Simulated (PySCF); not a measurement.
# AlHSCl (SMILES [SH][Al][Cl]): UPBE0/STO-3G

Aim: the vertical doublet–quartet gap of AlHSCl at UPBE0/STO-3G, from 2 runs. Input form: a Python script.

The results are computed with PySCF 2.14.0.

8 further runs of the same task are left out: 8 set aside as unsound or not needed.

**1. The structure to begin with**

AlHSCl has 4 atoms, charge 0, and is taken as a doublet. SMILES: `[SH][Al][Cl]`. The coordinates come from a PBE0-D4/def2-TZVP relaxation.

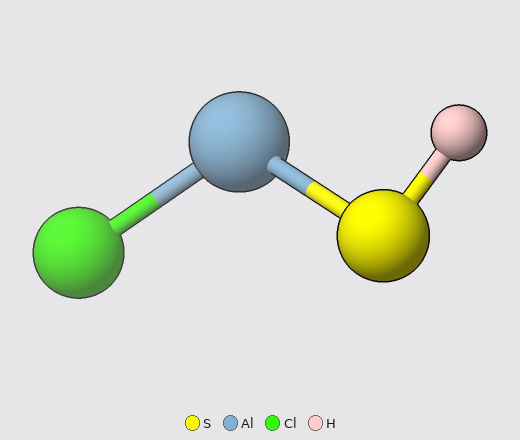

The structure, seen from a chosen angle (sulfur yellow, aluminium light blue, chlorine green, hydrogen pink).

**2. The energy at UPBE0/STO-3G**

input.xyz reads:

```xyz
4
AlClHS
S      0.439800     0.984900    -0.744700
Al    -0.394100    -0.525900     0.609100
Cl     0.226200    -2.507400     0.251000
H     -0.216400     1.988100    -0.135600
```

run.py reads:

```python
from pyscf import gto, dft

mol = gto.M(
    atom='input.xyz',
    verbose=3,
    max_memory=1860,
    charge=0,
    basis='sto-3g',
    spin=1,
)

mf = dft.UKS(mol, xc='pbe0')
mf.grids.level = 5
mf.conv_tol = 1e-10
mf.kernel()
if not mf.converged:
    mf = mf.newton().run(mf.mo_coeff, mf.mo_occ)

e_final = mf.e_tot
print('E(%s) = %.9f' % ('PBE0', e_final))
```

The run is started by

```bash
$ OMP_NUM_THREADS=1 python run.py
```

What it wrote:

```text
WARN: HOMO -0.151844211026169 >= LUMO -0.15184421102617

converged SCF energy = -1088.75931297079  <S^2> = 0.75317644  2S+1 = 2.0031739
E(PBE0) = -1088.759312971
```

It took 5.7 s on 1 thread of Arm Neoverse V2, shared host; peak memory 0.24 GiB.

**3. The quartet, same level**

job.py reads:

```python
from pyscf import gto, dft

mol = gto.M(
    atom='''
S      0.439800     0.984900    -0.744700
Al    -0.394100    -0.525900     0.609100
Cl     0.226200    -2.507400     0.251000
H     -0.216400     1.988100    -0.135600
''',
    charge=0,
    spin=3,
    max_memory=1860,
    basis='sto-3g',
    verbose=4,
)

myscf = dft.UKS(mol)
myscf.xc = 'pbe0'
myscf.conv_tol = 1e-10
myscf.grids.level = 5
myscf.kernel()
if not myscf.converged:
    myscf = myscf.newton().run(myscf.mo_coeff, myscf.mo_occ)

etot = myscf.e_tot
print('E(%s) = %.9f' % ('PBE0', etot))
```

The run is started by

```bash
$ OMP_NUM_THREADS=1 python job.py
```

What it wrote:

```text
PySCF version 2.14.0

[INPUT] num. atoms = 4
[INPUT] num. electrons = 47
[INPUT] charge = 0
[INPUT] spin (= nelec alpha-beta = 2S) = 3
[INPUT] symmetry False subgroup None
[INPUT] Mole.unit = angstrom
[INPUT] Symbol           X                Y                Z      unit          X                Y                Z       unit  Magmom
[INPUT]  1 S      0.439800000000   0.984900000000  -0.744700000000 AA    0.831101549584   1.861191260084  -1.407279044964 Bohr   0.0
[INPUT]  2 Al    -0.394100000000  -0.525900000000   0.609100000000 AA   -0.744741065691  -0.993806968909   1.151032182473 Bohr   0.0
[INPUT]  3 Cl     0.226200000000  -2.507400000000   0.251000000000 AA    0.427456049377  -4.738299284734   0.474321257266 Bohr   0.0
[INPUT]  4 H     -0.216400000000   1.988100000000  -0.135600000000 AA   -0.408936733356   3.756964508248  -0.256246862491 Bohr   0.0

nuclear repulsion = 156.154884413321
number of shells = 16
number of NR pGTOs = 84
number of NR cGTOs = 28
basis = sto-3g
ecp = {}

******** <class 'pyscf.dft.uks.UKS'> ********
method = UKS
initial guess = minao
damping factor = 0
level_shift factor = 0
DIIS = <class 'pyscf.scf.diis.CDIIS'>
diis_start_cycle = 1
diis_space = 8
diis_damp = 0
SCF conv_tol = 1e-10
SCF conv_tol_grad = None
SCF max_cycles = 50
direct_scf = True
direct_scf_tol = 1e-13
number electrons alpha = 25  beta = 22
XC library pyscf.dft.libxc version 7.0.0
    S. Lehtola, C. Steigemann, M. J.T. Oliveira, and M. A.L. Marques.,  SoftwareX 7, 1–5 (2018)
XC functionals = pbe0
radial grids:
    Treutler-Ahlrichs [JCP 102, 346 (1995); DOI:10.1063/1.469408] (M4) radial grids

becke partition: Becke, JCP 88, 2547 (1988); DOI:10.1063/1.454033
pruning grids: <function nwchem_prune>
grids dens level: 5
symmetrized grids: False
atomic radii adjust function: <function treutler_atomic_radii_adjust>
small_rho_cutoff = 0
Set gradient conv threshold to 1e-05
tot grids = 152688
init E= -1088.20491502492
[... the frontier-level lines of each cycle are left out ...]


cycle= 1 E= -1088.47217842487  delta_E= -0.267  |g|= 0.167  |ddm|= 2.29


cycle= 2 E= -1087.75792664754  delta_E= 0.714  |g|= 0.473  |ddm|= 3.36


cycle= 3 E= -1088.50199610733  delta_E= -0.744  |g|= 0.117  |ddm|= 3.29


cycle= 4 E= -1088.51178814292  delta_E= -0.00979  |g|= 0.075  |ddm|= 0.134


cycle= 5 E= -1088.52076752874  delta_E= -0.00898  |g|= 0.0281  |ddm|= 0.227


cycle= 6 E= -1088.52282698829  delta_E= -0.00206  |g|= 0.0163  |ddm|= 0.271


cycle= 7 E= -1088.52303925352  delta_E= -0.000212  |g|= 0.00987  |ddm|= 0.0204


cycle= 8 E= -1088.52315262059  delta_E= -0.000113  |g|= 0.00424  |ddm|= 0.0251


cycle= 9 E= -1088.52317715278  delta_E= -2.45e-05  |g|= 0.000243  |ddm|= 0.0131


cycle= 10 E= -1088.52317720129  delta_E= -4.85e-08  |g|= 0.000186  |ddm|= 0.00158


cycle= 11 E= -1088.52317724872  delta_E= -4.74e-08  |g|= 1.12e-05  |ddm|= 0.000709


cycle= 12 E= -1088.52317724887  delta_E= -1.54e-10  |g|= 6.5e-06  |ddm|= 4.34e-05


cycle= 13 E= -1088.52317724893  delta_E= -5.57e-11  |g|= 9.57e-07  |ddm|= 2.52e-05


Extra cycle  E= -1088.52317724893  delta_E= 2.5e-12  |g|= 1.39e-06  |ddm|= 9.64e-06
converged SCF energy = -1088.52317724893  <S^2> = 3.7513915  2S+1 = 4.0006957
E(PBE0) = -1088.523177249
```

Run time: 6 s. Hardware: 1 thread of Arm Neoverse V2, shared host; peak memory 0.24 GiB.

**4. Outcome**

At UPBE0/STO-3G:

| quantity | value |
| --- | --- |
| doublet: total energy | -1088.75931 Eh |
| doublet: dipole moment | 4.15 D |
| doublet: HOMO energy (highest over α and β) | -2.83 eV |
| doublet: LUMO energy (lowest over α and β) | 0.86 eV |
| doublet: ⟨S²⟩ | 0.753 |
| quartet: total energy | -1088.52318 Eh |
| quartet: dipole moment | 6.40 D |
| quartet: ⟨S²⟩ | 3.751 |
| vertical energy of the quartet above the doublet | 6.426 eV |

In words: At this shape the quartet lies 6.43 eV (620 kJ/mol) above the doublet. In a minimal basis such a difference can be off by several eV, whatever the method.
